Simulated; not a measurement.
# Single-point calculation of Zn16Se31 (charge +2) (part 1 of 2)

- system: Zn16Se31 (defect cell, 47 atoms in the cell, total charge +2)
- method: DFT PBE, scalar-relativistic, plane waves, PAW, spin-polarised

The structure derives from a Materials Project entry.

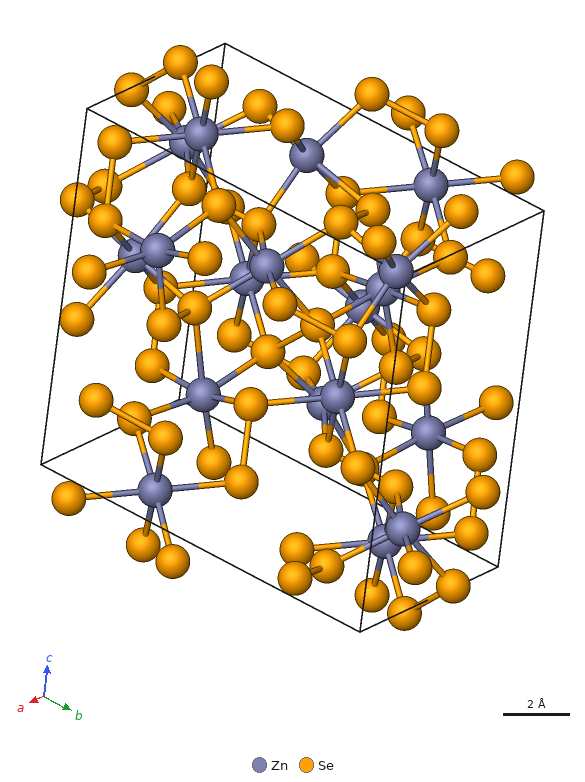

**Figure 1.** The input geometry (ball-and-stick view of the cell of the calculation, seen slightly off an axis; bonded neighbours outside the cell are drawn too). Near neighbours in the crystal (not all of them lie inside the picture): Zn has 6 Se at 2.50 to 2.89 Å; Zn has 5 Se at 2.51 to 2.71 Å; Se has 1 Se at 2.40 to 2.42 Å and 3 Zn at 2.51 to 2.89 Å; Se has 3 Zn at 2.50 Å.

**Key numbers**

```json
{"quantity": "outcome", "value": "converged"}
{"quantity": "electrons treated", "value": "686"}
{"quantity": "free energy", "value": "−222677.4940 eV"}
{"quantity": "Fermi energy", "value": "8.409 eV"}
{"quantity": "gap on the k-point mesh", "value": "none (metallic)"}
{"quantity": "net moment of the cell", "value": "0.01 μB"}
{"quantity": "integrated absolute moment", "value": "0.01 μB"}
{"quantity": "largest force (length of the vector)", "value": "0.183 eV/Å"}
{"quantity": "hardware", "value": "8 threads of Intel Xeon (Granite Rapids), 32 GiB of memory available, shared host"}
{"quantity": "wall time", "value": "55 s (CPU time 7.2 min)"}
{"quantity": "peak memory", "value": "2.6 GiB"}
```

**Remarks**

Warnings of the run: the state was not tested for a lower one. The k-point mesh is coarse for a cell of this size, so the results may not be converged.

**Input**
```yaml
crystal:
  lattice:
    - [-6.374129, 6.374129, 6.374129]
    - [6.374129, -6.374129, 6.374129]
    - [6.374129, 6.374129, -6.374129]
  atoms:
    - { symbol: Zn, position: [0.7504728379, 0.2498071993, -5.43278e-05] }
    - { symbol: Zn, position: [0.2493955505, 0.7530524877, 0.0015551856] }
    - { symbol: Zn, position: [0.2477223717, 0.2482207185, 0.5016481323] }
    - { symbol: Zn, position: [0.746122893, 0.7482030555, 0.4966498352] }
    - { symbol: Zn, position: [0.7476575351, -0.0086765506, 0.239221889] }
    - { symbol: Zn, position: [0.2687479546, 0.5289670968, 0.287040461], spin: 0.2 }
    - { symbol: Zn, position: [0.2673545629, 0.0263686377, 0.7830085355] }
    - { symbol: Zn, position: [0.7511502507, 0.4930626137, 0.7441398579] }
    - { symbol: Zn, position: [0.4907290552, 0.2562454358, 0.2235277123] }
    - { symbol: Zn, position: [0.0060378992, 0.7475058673, 0.258566257] }
    - { symbol: Zn, position: [-0.0104711397, 0.2576567881, 0.7207680815], spin: 0.2 }
    - { symbol: Zn, position: [0.5079894752, 0.7506403095, 0.7567082209] }
    - { symbol: Zn, position: [-0.0185744666, -0.0373396363, -0.0081716094], spin: 0.2 }
    - { symbol: Zn, position: [0.4842172828, 0.4668330526, -0.006486825] }
    - { symbol: Zn, position: [0.5080176287, 0.0104159233, 0.501890458] }
    - { symbol: Zn, position: [0.0069820446, 0.505748052, 0.4990918779] }
    - { symbol: Se, position: [0.6337424113, 0.7386467972, -0.0044717166] }
    - { symbol: Se, position: [0.6381041105, 0.2542452199, 0.4931856026] }
    - { symbol: Se, position: [0.1449097123, 0.7566060613, 0.5112050093] }
    - { symbol: Se, position: [0.2458467798, 0.0018613984, 0.1407803124] }
    - { symbol: Se, position: [0.7515661669, 0.500127454, 0.1412520555] }
    - { symbol: Se, position: [0.7559775033, 0.0034375613, 0.6421725015] }
    - { symbol: Se, position: [0.2496175759, 0.4971093002, 0.6391744142] }
    - { symbol: Se, position: [0.0023708586, 0.1385560775, 0.2463332203] }
    - { symbol: Se, position: [0.4939331723, 0.6387474506, 0.2478274506] }
    - { symbol: Se, position: [0.5012287737, 0.1408986555, 0.7496291896] }
    - { symbol: Se, position: [0.0023254033, 0.6417751817, 0.7527468438] }
    - { symbol: Se, position: [0.6102468199, 0.1084735672, 0.1089220581] }
    - { symbol: Se, position: [0.1137299904, 0.6074349786, 0.1112731267] }
    - { symbol: Se, position: [0.1050581786, 0.108866895, 0.6110736468] }
    - { symbol: Se, position: [0.6104090505, 0.6106013388, 0.6079436104] }
    - { symbol: Se, position: [0.3243794917, 0.2497856117, -1.5222e-06], spin: 0.2 }
    - { symbol: Se, position: [0.8505544104, 0.7322582135, -0.0020736458] }
    - { symbol: Se, position: [0.8525822094, 0.2519729769, 0.484442239] }
    - { symbol: Se, position: [0.3680985066, 0.7653769472, 0.5175718581] }
    - { symbol: Se, position: [0.249421659, -0.0011563739, 0.3592526792] }
    - { symbol: Se, position: [0.7497896968, 0.4982299804, 0.3573032898] }
    - { symbol: Se, position: [0.7636564121, 0.0048597677, 0.8638425563] }
    - { symbol: Se, position: [0.2489309119, 0.4979139677, 0.8581827122] }
    - { symbol: Se, position: [0.0086321349, 0.3587680175, 0.2448578088] }
    - { symbol: Se, position: [0.5004455873, 0.8602127431, 0.2508259781] }
    - { symbol: Se, position: [0.5014722102, 0.3589142207, 0.7516634147] }
    - { symbol: Se, position: [0.0007545762, 0.8599507728, 0.7518464351] }
    - { symbol: Se, position: [0.390614333, 0.3915550021, 0.3898255032] }
    - { symbol: Se, position: [0.8900988629, 0.8904007043, 0.3895999728] }
    - { symbol: Se, position: [0.8997495204, 0.3857853564, 0.8910436857] }
    - { symbol: Se, position: [0.3924757414, 0.8924661706, 0.8909020769] }
magnetization:
  spin_polarized: true
total_charge: 2
basis:
  ecutwfc: 420
  fft_grid_basis: typed
kpoints:
  mp_grid: { grid: [1, 1, 1] }
hamiltonian:
  xc: pbe
  pseudopotentials: { kind: paw }
scf:
  occupations: { method: gaussian, width: 0.05 }
output:
  forces: true
  stress: false
  eigenvalues: true
  bader: true
  write_density: true
  volumetric_format: npy
  populations: true
```

Launched with:
```bash
dft run input.yaml --threads 8 --pin off --max-ram 16384MiB --backend cpu --events-out ev --progress --plain --runs-dir out
```

**Log**
```
Engine: dft, x86_64-unknown-linux-gnu
Pseudopotentials: kind: paw
Pseudopotential: Zn, paw, valence charge 12, recommended cutoff 420 eV (normal), Zn.paw
Pseudopotential: Se, paw, valence charge 16, recommended cutoff 420 eV (normal), Se.paw
Functional definition: PBE
  parameter kappa = 0.804
  parameter beta = 0.06672455060314922
  exchange = pbe_x(kappa = kappa, mu = beta*pi^2/3)
  correlation = pbe_c(beta = beta)
Crystal: 47 atoms, lattice volume = 1035.911 Å³
Basis set: ecut = 420 eV, 20209 PW (Γ), exchange–correlation on 150×150×150 points (8 copies of the dense FFT grid, shifted against one another)
Bands: 413, of which v1, the nominal top of the filled ones, is band 343 counted from 1 (342 counted from 0)
Symmetry: 1 space group operations
Space group: P1 (ITA 1), of the structure as read, at distance tolerance 1.0e-4 Å
Magnetic group: BNS 1.1 (UNI 1), of the structure as read, at distance tolerance 1.0e-4 Å
k-points: 1
Non-local potential: Zn, projectors of the file, l = 0: 2, l = 1: 2, l = 2: 3, l = 3: 1
Non-local potential: Se, projectors of the file, l = 0: 2, l = 1: 2, l = 2: 3, l = 3: 1
PAW form: soft (Blöchl's): semilocal exchange-correlation on the pseudo side does not see the compensation charge
PAW one-centre angular grid: Zn, 590 points (default); XC on 64 Gauss nodes
PAW one-centre angular grid: Se, 590 points (default); XC on 64 Gauss nodes
Initial density: superposition of atomic densities (chi_scale 0.1, normalization cell, long waves kept (reshape's long-wave potential 0.05 eV rms))
Starting moments: Σ|m| = 0.8 μB on 4 of 47 sites
Initial wavefunctions: pseudopotential atomic-orbital guess
Functional: x = pbe(κ = 0.804, μ = 0.2195149727645171), c = pbe(β = 0.06672455060314922)
iter 1 solved again at ethr=2.04e-3 eV; its pass at ethr=3.10e-3 eV (dr2=1.40e1 eV) is discarded
SCF iter   1: F=—  HF=-222681.622490 eV  |F-HF|=—  |Δ(HF+E_count)|=         —  Δρ=2.32e-2 (↑2.07e-2 ↓2.32e-2)  dr2=1.40e1  dr2_m=2.84e-1  M=0.075 μB ∫|m|=0.100 μB  β_m=0.30  ethr=2.04e-3  ⟨swp⟩=2.0  Hψ=4116  notcnv=0
preconditioner: auto → Kerker (q_TF=auto, 2.547 Å⁻¹)  [metal: Δε(μ)=0.003 eV  Ē_g=11.008 eV  σ=0.050 eV  W_gap=0.04  n_scr=320 (ndim 8)  ℏωp=22.4 eV  f_vac=0.018  D(μ)=45.09/eV (n_scr^D=380)]
spin=Collinear: Kerker preconditioning applied to the charge; magnetization (m = ρ↑ − ρ↓) channel mixes plain (no charge-response kernel on spin).
SCF iter   2: F=—  HF=-222679.550666 eV  |F-HF|=—  |Δ(HF+E_count)|=    2.07e0  Δρ=1.51e-2 (↑1.37e-2 ↓1.51e-2)  dr2=6.99e0  dr2_m=1.42e-1  M=0.069 μB ∫|m|=0.088 μB  β_m=0.30  ethr=2.04e-3  ⟨swp⟩=2.0  Hψ=964  notcnv=0
SCF iter   3: F=—  HF=-222677.717530 eV  |F-HF|=—  |Δ(HF+E_count)|=    1.83e0  Δρ=5.27e-3 (↑5.27e-3 ↓5.11e-3)  dr2=1.11e0  dr2_m=7.06e-2  M=0.064 μB ∫|m|=0.080 μB  β_m=0.30  ethr=1.02e-3  ⟨swp⟩=2.0  Hψ=976  notcnv=0  defer=112
SCF iter   4: F=—  HF=-222677.486661 eV  |F-HF|=—  |Δ(HF+E_count)|=   2.31e-1  Δρ=3.39e-3 (↑3.39e-3 ↓2.78e-3)  dr2=2.23e-1  dr2_m=3.55e-2  M=0.059 μB ∫|m|=0.072 μB  β_m=0.30  ethr=1.62e-4  ⟨swp⟩=2.0  Hψ=1116  notcnv=0  defer=112
SCF iter   5: F=—  HF=-222677.502936 eV  |F-HF|=—  |Δ(HF+E_count)|=   1.63e-2  Δρ=2.10e-3 (↑2.10e-3 ↓1.80e-3)  dr2=1.08e-1  dr2_m=1.79e-2  M=0.054 μB ∫|m|=0.065 μB  β_m=0.30  ethr=3.25e-5  ⟨swp⟩=1.0  Hψ=950  notcnv=0  defer=112
SCF iter   6: F=—  HF=-222677.479419 eV  |F-HF|=—  |Δ(HF+E_count)|=   2.35e-2  Δρ=1.25e-3 (↑1.08e-3 ↓1.25e-3)  dr2=2.24e-2  dr2_m=8.98e-3  M=0.050 μB ∫|m|=0.060 μB  β_m=0.30  ethr=1.58e-5  ⟨swp⟩=2.0  Hψ=1106  notcnv=0  defer=112
SCF iter   7: F=—  HF=-222677.493589 eV  |F-HF|=—  |Δ(HF+E_count)|=   1.42e-2  Δρ=9.52e-4 (↑7.30e-4 ↓9.52e-4)  dr2=1.05e-2  dr2_m=4.53e-3  M=0.047 μB ∫|m|=0.056 μB  β_m=0.30  ethr=3.27e-6  ⟨swp⟩=2.0  Hψ=1402  notcnv=0  defer=112
Mixer restart at iter 7: flushing history
spin-set hold released at iteration 7 (site moments contracting): the magnetisation degrees of freedom join the quasi-Newton model from the next iteration; the mixer history was flushed
SCF iter   8: F=—  HF=-222677.493629 eV  |F-HF|=—  |Δ(HF+E_count)|=   4.04e-5  Δρ=7.27e-4 (↑5.40e-4 ↓7.27e-4)  dr2=8.64e-3  dr2_m=2.29e-3  M=0.045 μB ∫|m|=0.052 μB  β_m=0.65  ethr=1.53e-6  ⟨swp⟩=2.0  Hψ=724  notcnv=0  defer=112
SCF iter   9: F=—  HF=-222677.493720 eV  |F-HF|=—  |Δ(HF+E_count)|=   9.10e-5  Δρ=1.11e-4 (↑1.11e-4 ↓1.01e-4)  dr2=2.51e-3  dr2_m=5.37e-6  M=0.036 μB ∫|m|=0.041 μB  β_m=0.61  ethr=1.26e-6  ⟨swp⟩=2.0  Hψ=929  notcnv=0  defer=112
SCF iter  10: F=—  HF=-222677.493504 eV  |F-HF|=—  |Δ(HF+E_count)|=   2.16e-4  Δρ=7.55e-5 (↑7.55e-5 ↓7.07e-5)  dr2=1.65e-3  dr2_m=3.44e-6  M=0.033 μB ∫|m|=0.037 μB  β_m=0.71  ethr=3.65e-7  ⟨swp⟩=2.0  Hψ=1092  notcnv=0  defer=112
SCF iter  11: F=—  HF=-222677.493517 eV  |F-HF|=—  |Δ(HF+E_count)|=   1.26e-5  Δρ=7.70e-5 (↑7.57e-5 ↓7.70e-5)  dr2=7.37e-4  dr2_m=4.33e-7  M=0.028 μB ∫|m|=0.032 μB  β_m=0.64  ethr=2.40e-7  ⟨swp⟩=2.0  Hψ=1102  notcnv=0  defer=112
SCF iter  12: F=—  HF=-222677.493413 eV  |F-HF|=—  |Δ(HF+E_count)|=   1.04e-4  Δρ=2.52e-5 (↑2.52e-5 ↓2.31e-5)  dr2=7.53e-5  dr2_m=8.97e-7  M=0.021 μB ∫|m|=0.024 μB  β_m=0.80  ethr=1.07e-7  ⟨swp⟩=2.0  Hψ=1102  notcnv=0  defer=112
SCF iter  13: F=—  HF=-222677.494036 eV  |F-HF|=—  |Δ(HF+E_count)|=   6.22e-4  Δρ=1.16e-5 (↑1.09e-5 ↓1.16e-5)  dr2=1.02e-5  dr2_m=8.49e-8  M=0.017 μB ∫|m|=0.020 μB  β_m=0.90  ethr=1.10e-8  ⟨swp⟩=2.0  Hψ=1062  notcnv=0  defer=112
SCF iter  14: F=—  HF=-222677.494039 eV  |F-HF|=—  |Δ(HF+E_count)|=   3.75e-6  Δρ=8.96e-6 (↑8.96e-6 ↓8.06e-6)  dr2=4.71e-6  dr2_m=4.26e-8  M=0.015 μB ∫|m|=0.017 μB  β_m=0.81  ethr=1.48e-9  ⟨swp⟩=2.0  Hψ=1342  notcnv=0  defer=112
SCF iter  15: F=—  HF=-222677.494039 eV  |F-HF|=—  |Δ(HF+E_count)|=   2.12e-7  Δρ=6.41e-6 (↑5.79e-6 ↓6.41e-6)  dr2=3.00e-6  dr2_m=3.23e-8  M=0.013 μB ∫|m|=0.015 μB  β_m=0.70  ethr=6.87e-10  ⟨swp⟩=2.0  Hψ=1354  notcnv=0  defer=112
SCF iter  16: F=—  HF=-222677.494039 eV  |F-HF|=—  |Δ(HF+E_count)|=   1.80e-7  Δρ=3.11e-6 (↑2.87e-6 ↓3.11e-6)  dr2=1.41e-6  dr2_m=2.62e-8  M=0.012 μB ∫|m|=0.014 μB  β_m=0.85  ethr=4.37e-10  ⟨swp⟩=2.0  Hψ=1026  notcnv=0  defer=112
SCF iter  17: F=—  HF=-222677.494039 eV  |F-HF|=—  |Δ(HF+E_count)|=   3.02e-7  Δρ=1.98e-6 (↑1.81e-6 ↓1.98e-6)  dr2=3.56e-7  dr2_m=1.42e-8  M=0.009 μB ∫|m|=0.010 μB  β_m=0.69  ethr=2.06e-10  ⟨swp⟩=2.0  Hψ=1396  notcnv=0  defer=112
SCF iter  18: F=-222677.494039 eV  HF=-222677.494039 eV  |F-HF|=2.89e-8  |Δ(HF+E_count)|=   2.34e-8  Δρ=1.31e-6 (↑1.31e-6 ↓1.20e-6)  dr2=7.95e-8  dr2_m=8.88e-9  M=0.007 μB ∫|m|=0.008 μB  ethr=1.46e-11  ⟨swp⟩=10.0  Hψ=4528  notcnv=0
SCF 1 converged in 18 iterations: F = -222677.494039 eV  dr2 = 7.95e-8
  greatest PAW one-centre occupation: 1.000 electrons in one spin orbital (limit 2), on the Se atom at site 16 (counted from 0), in its partial waves of l = 2
```

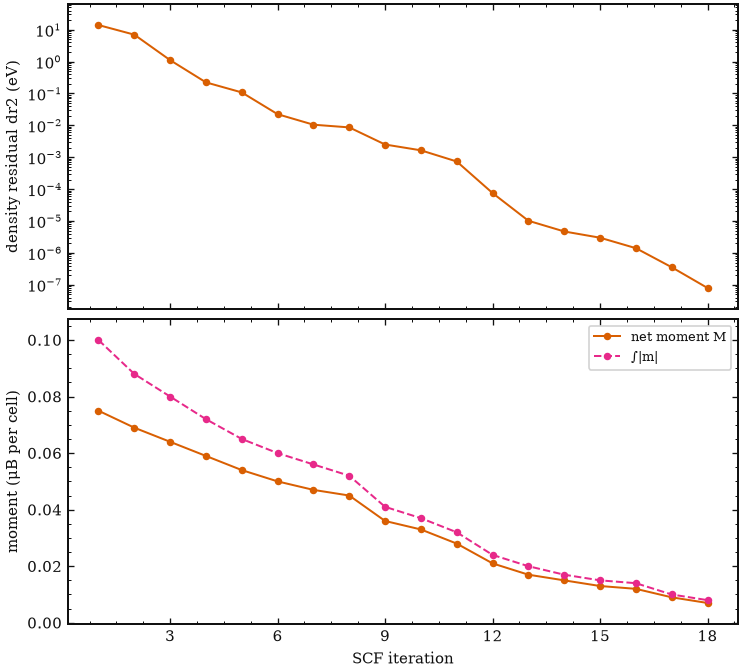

**Figure 2.** Convergence of the self-consistent field: density residual dr2 and magnetic moment against the SCF iteration. The residual falls at every step. The net moment stays at 0.0 μB per cell, and ∫|m| falls to zero.

```
SCF converged after 18 iterations
Magnetization: 0.0070 μB (343.0035 up, 342.9965 down)
Absolute magnetization: 0.0077 μB (∫|ρ↑−ρ↓|, with the PAW one-centre terms)
Spin contamination: 0.0000 ħ² per cell (⟨S²⟩ above its minimum at these occupations)
Per-site moments (μB) at R_I (Å): [(2.250783502656765e-5, 1.103918852990411), (2.397821107267567e-5, 1.0926413436509899), (2.39784104077644e-5, 1.0925663175884308), (2.3988024000817655e-5, 1.092687805788378), (1.4507738052817665e-5, 1.091683112198313), (2.0034318791027042e-5, 1.0349441198241256), (1.740531437596766e-5, 1.0303748075191679), (1.8441373589723412e-5, 1.0769837982672956), (1.738236716990734e-5, 1.0305913391041632), (1.4497297381145832e-5, 1.0913744145605608), (2.0037015132787694e-5, 1.0349621619808667), (1.846404949587375e-5, 1.0766075692947656), (2.00623153351751e-5, 1.034662690630493), (1.742332980216321e-5, 1.030491971658604), (1.4474416896863914e-5, 1.091804452611585), (1.8441172484384697e-5, 1.0766840159317574), (0.00010886987676990256, 0.9940218543126896), (0.00010890216631019273, 0.9940560234780255), (0.00010875778483234933, 0.9940226617258601), (0.00014954985805785325, 0.9944087900471321), (0.0001346217771320612, 0.9895341621057698), (0.0001427725100263283, 0.9961617688251264), (0.0001539873950975828, 0.9972285883685771), (0.00014303884786629706, 0.9960772029045725), (0.00014918529539450595, 0.9944392269796393), (0.00013483387873654745, 0.9894481387227021), (0.000154046183567636, 0.9973686856033864), (0.0001347819436325638, 0.9894919573324884), (0.00014295634310925907, 0.9960854694821749), (0.0001490410240250273, 0.9944609841255819), (0.00015384750326595265, 0.9973120479583607), (5.588851766687833e-5, 1.0303748075191679), (7.382149030562345e-5, 0.9940218543126896), (7.383899608485205e-5, 0.9940560234780255), (7.366883048500726e-5, 0.9940226617258601), (0.00013927770484119362, 0.9944087900471321), (0.00014370239194437683, 0.9895341621057698), (0.00015264516479705483, 0.9961617688251264), (0.00015664569652675057, 0.9972285883685771), (0.00015294422780216382, 0.9960772029045725), (0.0001393843465445742, 0.9944392269796393), (0.00014403384431828297, 0.9894481387227021), (0.00015663330370037595, 0.9973686856033864), (0.000156582874647356, 0.9973120479583607), (0.00013935431374437053, 0.9944609841255819), (0.00015263300789205203, 0.9960854694821749), (0.00014383059178440174, 0.9894919573324884)]
Free energy (F): -222677.494039 eV
Harris-Foulkes:  -222677.494039 eV  (|F-HF|=2.89e-8)
Internal energy: -222677.437621 eV  (E = F + TS)
E sigma→0 (E₀):  -222677.465830 eV
Entropy (-TS):   -0.056418 eV (-1.200 meV/atom)
Fermi energy:    8.408762 eV
```
